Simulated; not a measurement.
# How the atoms sit in SnO₂

SnO₂ (space group R3̄m, No. 166), with a = 3.211 Å and c = 13.232 Å. Cell and atoms were relaxed with PBEsol.

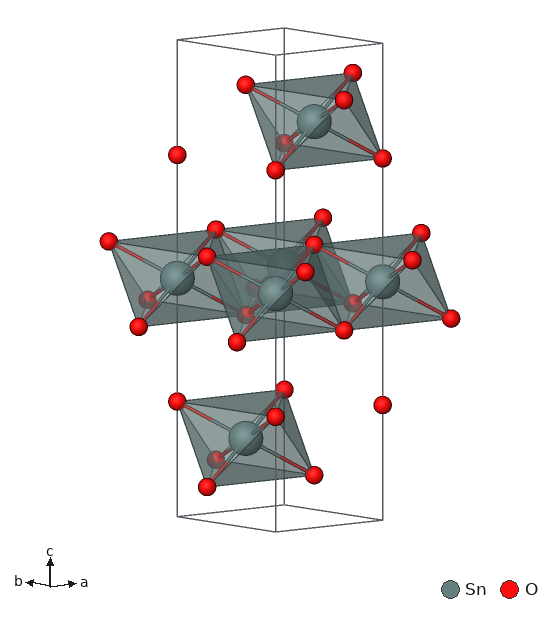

The Sn atoms sit inside the shaded polyhedra. Thin lines mark the conventional cell. Atoms beyond the cell are drawn where they complete the neighbours of those inside.

Each Sn has six O neighbours, 2.10 Å away, at the corners of a distorted octahedron. The SnO₆ octahedra share edges with one another. Each O is bound to three Sn. The bonds drawn link the atoms into layers; none run from one layer to the next.

With 3 formula units in a cell of 118.1 Å³ the density is 6.35 g/cm³. SnO₂ normally takes another structure (P4₂/mnm).

Measured cost: 6.2 s on 8 threads of Arm Neoverse V2, shared host (cell relaxation, PBEsol, SnO2, 3 atoms, k-mesh 9×9×9, cutoff 600 eV).
